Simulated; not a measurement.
# The vacancy V_C (C site 1) in SiC (F-43m) at charge 0

One charge state (0) of a vacancy in SiC (F-43m), run in a cell of 64 host atoms with 1 C taken out.

Method: plane-wave PAW DFT, PBE; relaxation and single points of a defect supercell.

## (1) Set-up

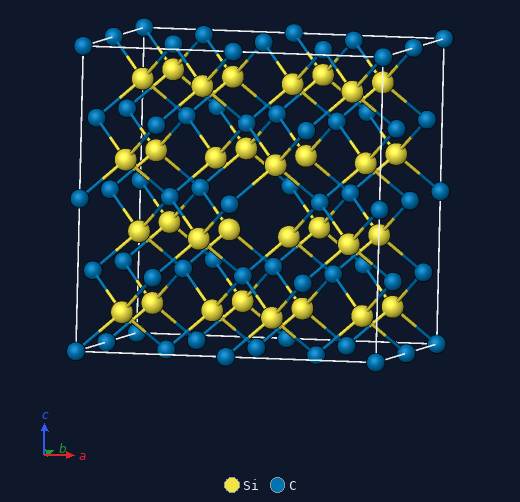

The starting structure, seen slightly off an axis (silicon yellow, carbon blue). Bonds to atoms that aren't drawn are left out. Some periodic images of atoms are drawn too.

The cell holds 63 atoms: 32 Si and 31 C. Its edges and angles: a = 8.759 Å, b = 8.759 Å, c = 8.759 Å, α = 90.0°, β = 90.0°, γ = 90.0°. It derives from SiC (space group F-43m). Nearest the centre at fractional (0.375, 0.375, 0.375): Si11 at 1.90 Å, Si18 at 1.90 Å, Si33 at 1.90 Å, Si56 at 1.90 Å, C7 at 3.10 Å, C6 at 3.10 Å, C5 at 3.10 Å, C13 at 3.10 Å.

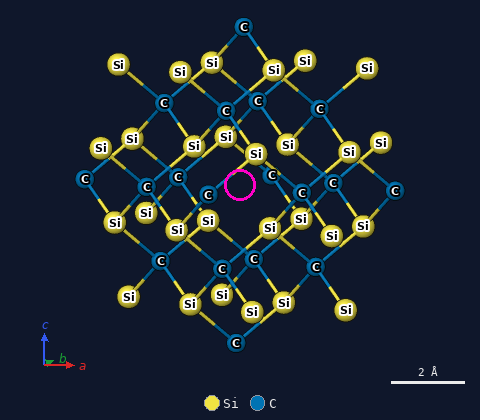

The atoms within 5 Å of the centre. A ring marks the centre wherever it is empty.

Coordinates:

```xyz
63
Lattice="8.7595 0.0000 0.0000 0.0000 0.0000 -8.7595 0.0000 8.7595 0.0000" Properties=species:S:1:pos:R:3 pbc="T T T"
Si    0.0000    0.0000    0.0000
Si    0.0000    2.1899   -2.1899
Si    2.1899    2.1899    0.0000
Si    2.1899    0.0000   -2.1899
C     1.0949    3.2848   -1.0949
C     1.0949    1.0949   -3.2848
C     3.2848    1.0949   -1.0949
Si    0.0000    4.3797    0.0000
Si    0.0000    6.5696   -2.1899
Si    2.1899    6.5696    0.0000
Si    2.1899    4.3797   -2.1899
C     1.0949    7.6645   -1.0949
C     1.0949    5.4747   -3.2848
C     3.2848    5.4747   -1.0949
C     3.2848    7.6645   -3.2848
Si    0.0000    0.0000   -4.3797
Si    0.0000    2.1899   -6.5696
Si    2.1899    2.1899   -4.3797
Si    2.1899    0.0000   -6.5696
C     1.0949    3.2848   -5.4747
C     1.0949    1.0949   -7.6645
C     3.2848    1.0949   -5.4747
C     3.2848    3.2848   -7.6645
Si    0.0000    4.3797   -4.3797
Si    0.0000    6.5696   -6.5696
Si    2.1899    6.5696   -4.3797
Si    2.1899    4.3797   -6.5696
C     1.0949    7.6645   -5.4747
C     1.0949    5.4747   -7.6645
C     3.2848    5.4747   -5.4747
C     3.2848    7.6645   -7.6645
Si    4.3797    0.0000    0.0000
Si    4.3797    2.1899   -2.1899
Si    6.5696    2.1899    0.0000
Si    6.5696    0.0000   -2.1899
C     5.4747    3.2848   -1.0949
C     5.4747    1.0949   -3.2848
C     7.6645    1.0949   -1.0949
C     7.6645    3.2848   -3.2848
Si    4.3797    4.3797    0.0000
Si    4.3797    6.5696   -2.1899
Si    6.5696    6.5696    0.0000
Si    6.5696    4.3797   -2.1899
C     5.4747    7.6645   -1.0949
C     5.4747    5.4747   -3.2848
C     7.6645    5.4747   -1.0949
C     7.6645    7.6645   -3.2848
Si    4.3797    0.0000   -4.3797
Si    4.3797    2.1899   -6.5696
Si    6.5696    2.1899   -4.3797
Si    6.5696    0.0000   -6.5696
C     5.4747    3.2848   -5.4747
C     5.4747    1.0949   -7.6645
C     7.6645    1.0949   -5.4747
C     7.6645    3.2848   -7.6645
Si    4.3797    4.3797   -4.3797
Si    4.3797    6.5696   -6.5696
Si    6.5696    6.5696   -4.3797
Si    6.5696    4.3797   -6.5696
C     5.4747    7.6645   -5.4747
C     5.4747    5.4747   -7.6645
C     7.6645    5.4747   -5.4747
C     7.6645    7.6645   -7.6645
```

Known beforehand: the electronic dielectric constant, 7.00, and the static one, 10.39, from a response run on this crystal (DFPT, PBE) at that run's own cell.

The cell's shortest repeat is 8.8 Å.

The total moment is held at 2 μB.

## (2) Relaxing the atoms, PBE

Each atom starts 0.05 Å or so off its site in a random direction: a symmetric start keeps its symmetry, and would miss off-centre moves and Jahn–Teller distortions. Forces are taken at the zone centre alone. The moment is locked at 2 μB to get this spin state; other moments, where tried, are runs of their own.

q0_M2.relax_smeared/input.yaml

```yaml
crystal:
  lattice:
    - [4.37973038, 0.0, 0.0]
    - [0.0, 0.0, -4.37973038]
    - [0.0, 4.37973038, 0.0]
  atoms:
    - { symbol: Si, position: [0.0, 0.0, 0.0] }
    - { symbol: Si, position: [0.0, 0.5, 0.5] }
    - { symbol: Si, position: [0.5, 0.0, 0.5] }
    - { symbol: Si, position: [0.5, 0.5, 0.0] }
    - { symbol: C, position: [0.25, 0.25, 0.75] }
    - { symbol: C, position: [0.25, 0.75, 0.25] }
    - { symbol: C, position: [0.75, 0.25, 0.25] }
    - { symbol: C, position: [0.75, 0.75, 0.75] }
  supercell: [2, 2, 2]
  defects: [{ vacancy: 7 }]
basis:
  ecutwfc: 420
  xc_grid: 2
hamiltonian:
  xc: pbe
kpoints:
  mp_grid: { grid: [1, 1, 1] }
magnetization:
  spin_polarized: true
  initial_magnetization: 2
  spin_locking: { lock_magnetization: hard }
scf:
  occupations: { method: fermi_dirac, width: 0.01 }
  max_iter: 60
output:
  forces: true
  charged_corrections: { epsilon: 7.0, static_epsilon: 10.39 }
relax:
  f_tol: 0.01
  max_steps: 80
  random_displacement: { amplitude: 0.05, seed: 2104 }
checkpoint:
  write: "../q0_M2.relax_smeared.run"
  compress: false
  write_wavefunctions: true
  write_every: 100000
```

On the command line:

```console
dft run input.yaml --threads 4 --pin off --max-ram 9420MiB --backend cpu --events-out ev --progress --plain --runs-dir out
```

Numbers of over 12 decimals in the logs are rounded to 6 here.

The log of the run:

```text
[... repeated set-up lines and file paths are left out, and long positions are rounded to six places ...]
Engine: dft, aarch64-unknown-linux-gnu
Pseudopotentials: kind: paw
Pseudopotential: Si, paw, valence charge 4, recommended cutoff 420 eV (normal), Si.paw
Pseudopotential: C, paw, valence charge 4, recommended cutoff 420 eV (normal), C.paw
Functional definition: PBE
  parameter kappa = 0.804
  parameter beta = 0.066725
  exchange = pbe_x(kappa = kappa, mu = beta*pi^2/3)
  correlation = pbe_c(beta = beta)
Crystal: 63 atoms, lattice volume = 672.097 Å³
Basis set: ecut = 420 eV, 13205 PW (Γ), exchange–correlation on 120×120×120 points (8 copies of the dense FFT grid, shifted against one another)
Bands: 190, of which v1, the nominal top of the filled ones, is band 126 counted from 1 (125 counted from 0)
Symmetry: 1 space group operations
k-points: 1
Non-local potential: Si, projectors of the file, l = 0: 2, l = 1: 2, l = 2: 2
Non-local potential: C, projectors of the file, l = 0: 2, l = 1: 2, l = 2: 1
PAW form: soft (Blöchl's): semilocal exchange-correlation on the pseudo side does not see the compensation charge
PAW one-centre angular grid: Si, 110 points (default); XC on 64 Gauss nodes
PAW one-centre angular grid: C, 110 points (default); XC on 64 Gauss nodes
Initial density: superposition of atomic densities (chi_scale 0.1, normalization cell)
Starting moments: Σ|m| = 2 μB on 63 of 63 sites
Initial wavefunctions: pseudopotential atomic-orbital guess
Functional: x = pbe(κ = 0.804, μ = 0.219515), c = pbe(β = 0.066725)
SCF iter   1: F=—  HF=-28186.083858 eV  |F-HF|=—  |Δ(HF+E_count)|=         —  Δρ=7.55e-2 (↑7.33e-2 ↓7.55e-2)  dr2=1.96e2  dr2_m=2.20e-2  M=2.000 μB ∫|m|=2.001 μB  β_m=0.30  ethr=3.10e-3  ⟨swp⟩=6.0  Hψ=1734  notcnv=0  defer=29
preconditioner: auto → Resta (q_TF=auto, 2.317 Å⁻¹)  ε∞=4.2  [insulator: Δε(μ)=0.190 eV  Ē_g=12.638 eV  σ=0.010 eV  W_gap=1.00  n_scr=146 (ndim 8)  ℏωp=22.7 eV  f_vac=0.000  D(μ)=0.01/eV (n_scr^D=0)  ε∞_Penn≈4.2]
spin=Collinear: Resta preconditioning applied to the charge; magnetization (m = ρ↑ − ρ↓) channel mixes plain (no charge-response kernel on spin).
SCF iter   2: F=—  HF=-28144.633335 eV  |F-HF|=—  |Δ(HF+E_count)|=    4.15e1  Δρ=4.16e-2 (↑3.98e-2 ↓4.16e-2)  dr2=5.74e1  dr2_m=1.30e-2  M=2.000 μB ∫|m|=2.008 μB  β_m=0.47  ethr=3.10e-3  ⟨swp⟩=3.0  Hψ=711  notcnv=0  defer=115
SCF iter   3: F=—  HF=-28128.930107 eV  |F-HF|=—  |Δ(HF+E_count)|=    1.57e1  Δρ=1.26e-2 (↑1.26e-2 ↓1.14e-2)  dr2=3.90e0  dr2_m=4.28e-2  M=2.000 μB ∫|m|=2.103 μB  β_m=0.73  ethr=3.10e-3  ⟨swp⟩=4.0  Hψ=640  notcnv=0  defer=112
SCF iter   4: F=—  HF=-28128.771714 eV  |F-HF|=—  |Δ(HF+E_count)|=   1.58e-1  Δρ=5.66e-3 (↑5.66e-3 ↓4.71e-3)  dr2=1.30e0  dr2_m=1.70e-2  M=2.000 μB ∫|m|=2.101 μB  β_m=0.76  ethr=1.55e-3  ⟨swp⟩=3.0  Hψ=493  notcnv=0  defer=112
SCF iter   5: F=—  HF=-28128.707972 eV  |F-HF|=—  |Δ(HF+E_count)|=   6.37e-2  Δρ=3.30e-3 (↑3.30e-3 ↓1.02e-3)  dr2=4.36e-1  dr2_m=1.36e-2  M=2.000 μB ∫|m|=2.145 μB  β_m=0.79  ethr=5.16e-4  ⟨swp⟩=2.0  Hψ=284  notcnv=0  defer=112
SCF iter   6: F=—  HF=-28128.674199 eV  |F-HF|=—  |Δ(HF+E_count)|=   3.38e-2  Δρ=2.09e-3 (↑2.09e-3 ↓4.45e-4)  dr2=1.33e-1  dr2_m=5.77e-3  M=2.000 μB ∫|m|=2.170 μB  β_m=0.89  ethr=1.73e-4  ⟨swp⟩=3.0  Hψ=361  notcnv=0  defer=112
SCF iter   7: F=—  HF=-28128.666626 eV  |F-HF|=—  |Δ(HF+E_count)|=   7.57e-3  Δρ=1.01e-3 (↑1.01e-3 ↓2.38e-4)  dr2=2.69e-2  dr2_m=1.53e-3  M=2.000 μB ∫|m|=2.192 μB  β_m=0.95  ethr=5.26e-5  ⟨swp⟩=3.0  Hψ=412  notcnv=0  defer=112
SCF iter   8: F=—  HF=-28128.666025 eV  |F-HF|=—  |Δ(HF+E_count)|=   6.01e-4  Δρ=1.46e-4 (↑1.46e-4 ↓1.03e-4)  dr2=5.83e-4  dr2_m=2.30e-5  M=2.000 μB ∫|m|=2.213 μB  β_m=0.93  ethr=1.07e-5  ⟨swp⟩=3.0  Hψ=582  notcnv=0  defer=112
SCF iter   9: F=—  HF=-28128.665933 eV  |F-HF|=—  |Δ(HF+E_count)|=   9.15e-5  Δρ=6.49e-5 (↑6.49e-5 ↓4.76e-5)  dr2=1.54e-4  dr2_m=4.80e-6  M=2.000 μB ∫|m|=2.213 μB  β_m=0.84  ethr=2.31e-7  ⟨swp⟩=2.0  Hψ=593  notcnv=0  defer=112
SCF iter  10: F=—  HF=-28128.665928 eV  |F-HF|=—  |Δ(HF+E_count)|=   5.82e-6  Δρ=2.56e-5 (↑2.56e-5 ↓9.67e-6)  dr2=1.46e-5  dr2_m=1.09e-6  M=2.000 μB ∫|m|=2.214 μB  β_m=0.87  ethr=6.10e-8  ⟨swp⟩=2.0  Hψ=463  notcnv=0  defer=112
SCF iter  11: F=—  HF=-28128.665929 eV  |F-HF|=—  |Δ(HF+E_count)|=   1.47e-6  Δρ=4.09e-6 (↑4.09e-6 ↓2.73e-6)  dr2=2.42e-7  dr2_m=3.59e-8  M=2.000 μB ∫|m|=2.214 μB  β_m=0.88  ethr=9.92e-10  ⟨swp⟩=4.0  Hψ=1090  notcnv=0
SCF iter  12: F=-28128.665929 eV  HF=-28128.665929 eV  |F-HF|=9.87e-9  |Δ(HF+E_count)|=   9.96e-8  Δρ=1.67e-6 (↑1.67e-6 ↓1.19e-6)  dr2=4.15e-8  dr2_m=5.77e-9  M=2.000 μB ∫|m|=2.214 μB  ethr=9.59e-11  ⟨swp⟩=3.0  Hψ=824  notcnv=0
SCF 1 converged in 12 iterations: F = -28128.665929 eV  dr2 = 4.15e-8
  greatest PAW one-centre occupation: 0.656 electrons in one spin orbital (limit 2), on the C atom at site 21 (counted from 0), in its partial waves of l = 0
relax step   1: F+E_penalty+E_count = -28128.66592907 eV  Δ(F+E_penalty+E_count) = +0.000e0 eV  max|allowed force component| = 2.567e0 eV/Å  Δτ_max = 0.0000 Å  (12 SCF iters, dr2 threshold 2.50e-6 eV, accepted)
[... the SCF cycles and remarks between the steps are left out from here to the last step ...]
relax step   2: F+E_penalty+E_count = -28130.68213598 eV  Δ(F+E_penalty+E_count) = -2.016e0 eV  max|allowed force component| = 1.316e0 eV/Å  Δτ_max = 0.1546 Å  (6 SCF iters, dr2 threshold 1.00e-4 eV, accepted)
relax step   3: F+E_penalty+E_count = -28131.25616765 eV  Δ(F+E_penalty+E_count) = -5.740e-1 eV  max|allowed force component| = 9.565e-2 eV/Å  Δτ_max = 0.0611 Å  (6 SCF iters, dr2 threshold 1.00e-4 eV, accepted)
relax step   4: F+E_penalty+E_count = -28131.26039635 eV  Δ(F+E_penalty+E_count) = -4.229e-3 eV  max|allowed force component| = 1.926e-2 eV/Å  Δτ_max = 0.0085 Å  (6 SCF iters, dr2 threshold 5.72e-7 eV, accepted)
SCF iter   1: F=—  HF=-28131.260771 eV  |F-HF|=—  |Δ(HF+E_count)|=         —  Δρ=7.92e-5 (↑7.67e-5 ↓7.92e-5)  dr2=1.66e-4  dr2_m=3.37e-7  M=2.000 μB ∫|m|=2.227 μB  β_m=0.30  ethr=1.35e-6  ⟨swp⟩=5.0  Hψ=882  notcnv=0  defer=112
SCF iter   2: F=—  HF=-28131.260749 eV  |F-HF|=—  |Δ(HF+E_count)|=   2.17e-5  Δρ=5.57e-5 (↑5.39e-5 ↓5.57e-5)  dr2=7.72e-5  dr2_m=1.96e-7  M=2.000 μB ∫|m|=2.227 μB  β_m=0.63  ethr=6.57e-8  ⟨swp⟩=1.0  Hψ=438  notcnv=0  defer=112
SCF iter   3: F=—  HF=-28131.260624 eV  |F-HF|=—  |Δ(HF+E_count)|=   1.25e-4  Δρ=7.71e-6 (↑7.60e-6 ↓7.71e-6)  dr2=1.20e-6  dr2_m=1.11e-8  M=2.000 μB ∫|m|=2.227 μB  β_m=0.70  ethr=3.06e-8  ⟨swp⟩=2.0  Hψ=500  notcnv=0  defer=112
SCF iter   4: F=—  HF=-28131.260624 eV  |F-HF|=—  |Δ(HF+E_count)|=   1.12e-7  Δρ=2.35e-6 (↑2.35e-6 ↓2.30e-6)  dr2=1.29e-7  dr2_m=1.62e-9  M=2.000 μB ∫|m|=2.227 μB  β_m=0.80  ethr=4.76e-10  ⟨swp⟩=2.0  Hψ=507  notcnv=0  defer=112
SCF iter   5: F=-28131.260624 eV  HF=-28131.260624 eV  |F-HF|=1.75e-9  |Δ(HF+E_count)|=   2.21e-8  Δρ=5.05e-7 (↑5.05e-7 ↓4.94e-7)  dr2=7.67e-9  dr2_m=1.05e-10  M=2.000 μB ∫|m|=2.227 μB  ethr=3.97e-11  ⟨swp⟩=3.0  Hψ=892  notcnv=0
SCF 5 converged in 5 iterations: F = -28131.260624 eV  dr2 = 7.67e-9
relax step   5: F+E_penalty+E_count = -28131.26062406 eV  Δ(F+E_penalty+E_count) = -2.277e-4 eV  max|allowed force component| = 1.785e-3 eV/Å  Δτ_max = 0.0041 Å  (5 SCF iters, accepted)
NSCF: frozen V_eff on 1 k-points
the band table was solved once a step of the walk had ended and its energy, with any forces and stress, was formed, with the checks that follow a solve (2074 applications of the Hamiltonian). They found nothing against the state; [...]
SCF converged after 5 iterations
Magnetization: 2.0000 μB (127.0000 up, 125.0000 down)
Absolute magnetization: 2.2401 μB (∫|ρ↑−ρ↓|, with the PAW one-centre terms)
Spin contamination: 0.0043 ħ² per cell (⟨S²⟩ above its minimum at these occupations)
Per-site moments (μB) at R_I (Å): [(0.00615485, 0.777067), (0.00635585, 0.775387), (0.00635524, 0.775398), [... 60 left out ...]
Free energy (F): -28131.260624 eV
Harris-Foulkes:  -28131.260624 eV  (|F-HF|=1.75e-9)
Internal energy: -28131.260623 eV  (E = F + TS)
E sigma→0 (E₀):  -28131.260624 eV
Entropy (-TS):   -0.000001 eV (-0.000 meV/atom)
Fermi energy:    10.588556 (↑ 10.589773, ↓ 9.866968) eV
--- Per-component energies (eV) ---
  E_band       = 845.805111
  E_kinetic    = 4229.734256
  E_local      = -3492.326991  (includes V_loc(G=0)·N_el)
  E_nonlocal   = 1621.557245
  E_hartree    = 1098.650770
  E_xc         = -3315.342059
  E_vxc        = -3424.022009  (∫ρ·V_xc dr)
  E_paw        = -19485.609753  (= ΣΔE_a)
  E_vpaw       = -286.439697  (= ΣTr[D̂ρ^β])
  E_aug_tail   = 0.000366  (compensation charges beyond the density's cutoff)
  E_ewald      = -8787.924457
  E_smearing   = -0.000001  (= −TS)
  E_closure    = -0.000000  (closes the sum)
  Σ components = -28131.260624   (vs F -28131.260624, Δ=0.00e0)
--- Forces (eV/Å), atoms counted from 1 ---
  atom   1  Si     0.00082947    -0.00039140    -0.00032993
  atom   2  Si     0.00055560    -0.00008790     0.00010684
  [... 2 atoms left out ...]
  atom   5  C      0.00048561     0.00060244     0.00086683
  atom   6  C      0.00014121    -0.00064697    -0.00017506
  [... 4 atoms left out ...]
  atom  11  Si     0.00050012    -0.00128659    -0.00148324
  [... 1 atom left out ...]
  atom  13  C     -0.00011747     0.00080481     0.00032537
  atom  14  C      0.00022183    -0.00021999     0.00022599
  [... 3 atoms left out ...]
  atom  18  Si     0.00046962     0.00095485     0.00167385
  [... 3 atoms left out ...]
  atom  22  C     -0.00031230    -0.00015068    -0.00012987
  [... 7 atoms left out ...]
  atom  30  C      0.00006469     0.00006042     0.00005581
  [... 2 atoms left out ...]
  atom  33  Si    -0.00086536    -0.00052882     0.00003443
  [... 22 atoms left out ...]
  atom  56  Si    -0.00114182     0.00000820    -0.00011978
  [... 7 atoms left out ...]
  max |Σ_I F_I| component: 3.42e-5 eV/Å
--- Band table (eV) ---
  k-point 0 ↑: bands = ["-6.1039", "-4.5871", "-4.5870", "-4.5725", [... 182 left out ...] "17.7140", "17.7141", "17.9428", "17.9429"]
  k-point 0 ↓: bands = ["-6.0583", "-4.5404", "-4.5402", "-4.5401", [... 182 left out ...] "17.8342", "17.8343", "18.0261", "18.0262"]
--- Relaxed structure (5 steps of the walk, 5 accepted, 0 SCFs on fresh bases) ---
  F+E_penalty+E_count = -28131.26062406 eV   max|allowed force component| = 1.785e-3 eV/Å
  atoms:
    - { symbol: Si, position: [-0.000277, -0.000607, -0.000633] }
    - { symbol: Si, position: [-0.001629, 0.250794, 0.250763] }
    [... 2 atoms left out ...]
    - { symbol: C, position: [0.126039, 0.125710, 0.373841] }
    - { symbol: C, position: [0.126045, 0.373874, 0.125684] }
    [... 4 atoms left out ...]
    - { symbol: Si, position: [0.242449, 0.242100, 0.508320] }
    [... 1 atom left out ...]
    - { symbol: C, position: [0.126047, 0.376582, 0.624714] }
    - { symbol: C, position: [0.376919, 0.125704, 0.624727] }
    [... 3 atoms left out ...]
    - { symbol: Si, position: [0.242447, 0.508358, 0.242077] }
    [... 3 atoms left out ...]
    - { symbol: C, position: [0.376923, 0.624753, 0.125676] }
    [... 7 atoms left out ...]
    - { symbol: C, position: [0.374213, 0.624743, 0.624714] }
    [... 2 atoms left out ...]
    - { symbol: Si, position: [0.508669, 0.242130, 0.242108] }
    [... 22 atoms left out ...]
    - { symbol: Si, position: [0.508677, 0.508328, 0.508295] }
    [... 7 atoms left out ...]
```

Elapsed: 23 s, on 4 threads of Arm Neoverse V2, shared host; peak memory 1 GiB; 89 s of CPU time.

Relaxation path:

```tsv
step	energy less that of the first step (eV)	largest force component (eV/Å)
1	0.0000	2.5673
2	-2.0162	1.3159
3	-2.5902	0.0956
4	-2.5945	0.0193
5	-2.5947	0.0018
```

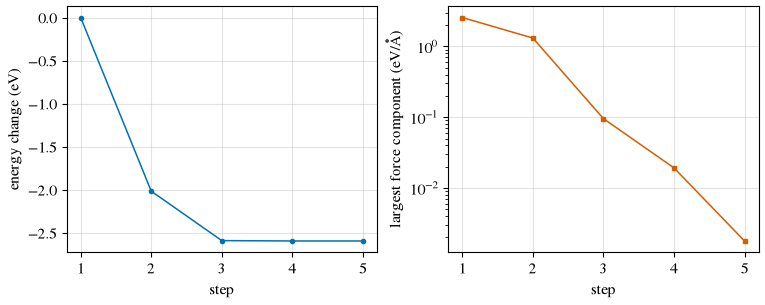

Energy and largest force along the relaxation.

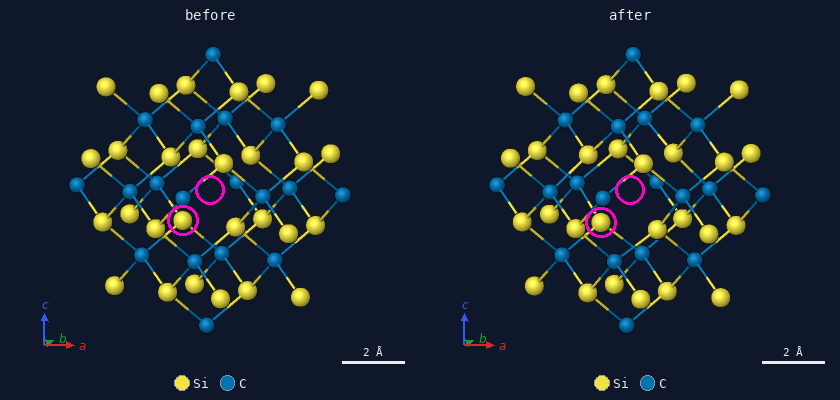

Before and after: the atoms that start within 5 Å of the centre. Si18, which moves most, is ringed if it is among them. A ring with no atom in it marks the empty centre.

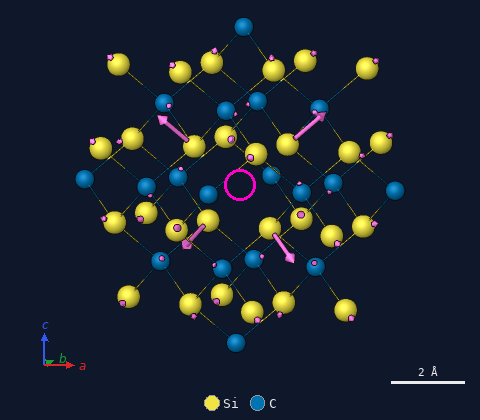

Displacements in the relaxation from the typed sites near the centre, exaggerated, the mean shift taken out; the longest in the cell stands for 0.12 Å. A ring marks the centre wherever it is empty.

The atoms that moved most (Å, from the sites as typed, ahead of the random displacement, the mean shift of all atoms taken out):

```tsv
atom	dx	dy	dz	length
Si18	-0.071	-0.071	-0.071	0.123
Si11	-0.071	0.071	0.071	0.123
Si56	0.071	0.071	-0.071	0.123
Si33	0.071	-0.071	0.071	0.123
Si2	-0.019	0.005	-0.005	0.020
Si49	-0.005	0.005	-0.019	0.020
Si24	-0.019	-0.005	0.005	0.020
Si27	0.005	-0.005	-0.019	0.020
```

The largest force component ends at 0.0018 eV/Å, within the tolerance of 0.01 eV/Å. The energy fell by 2.59 eV, counted from the randomly displaced start.

Neighbours of the ideal centre at the end:

```tsv
atom	distance (Å)
Si11	2.017
Si18	2.017
Si33	2.020
Si56	2.024
C5	3.086
C6	3.086
C7	3.088
C13	3.089
C20	3.089
C14	3.091
C22	3.091
C36	3.093
C37	3.093
C30	3.094
C45	3.096
C52	3.096
```

(Part 1 of 2 ends here.)

[Logs are printed without paths, hosts, clocks, repeated set-up lines and the standing remarks that a program may print on its own settings, such as how far it seeks lower states.]

[Hosts, paths, dates, database ids (printed as entryN), source tags and the programs' standing remarks are cut or masked in the printed files.]

[A defect's name tells the site on which it was built; relaxed atoms can leave that site.]

[For some hosts the program warned that the k-mesh of the response run may be too coarse for force constants and the static dielectric constant; such warnings are not shown here.]
